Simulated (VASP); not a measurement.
# Band structure of Zn

Zinc (Zn) (space group P6₃/mmc, No. 194); a = 2.629 Å and c = 4.880 Å. These bands were calculated in VASP with the r²SCAN functional (17 × 17 × 8 k-points). Zero is the Fermi level.

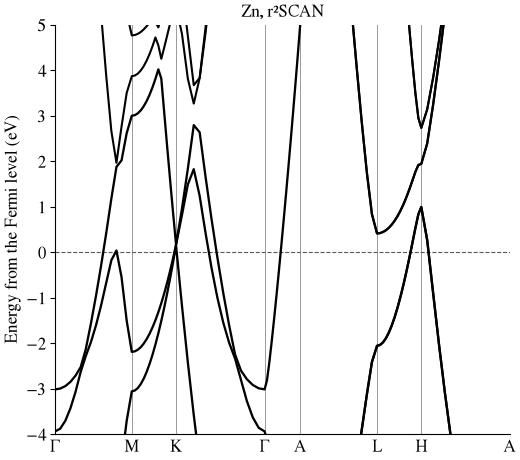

Three bands cross the Fermi level on these lines, so there is no gap. The lowest of them runs from −7.47 eV at A to 1.00 eV at H. Another, higher up, runs from −7.47 eV at A to 1.83 eV between K and Γ (about 20 % of the way from K).

Measured cost: 2.2 min on 2 MPI ranks of Intel Xeon 6975P-C (Granite Rapids), shared host (VASP, SCF and bands, r2SCAN, Zn, 2 atoms, k-mesh 17×17×8, cutoff 400 eV).
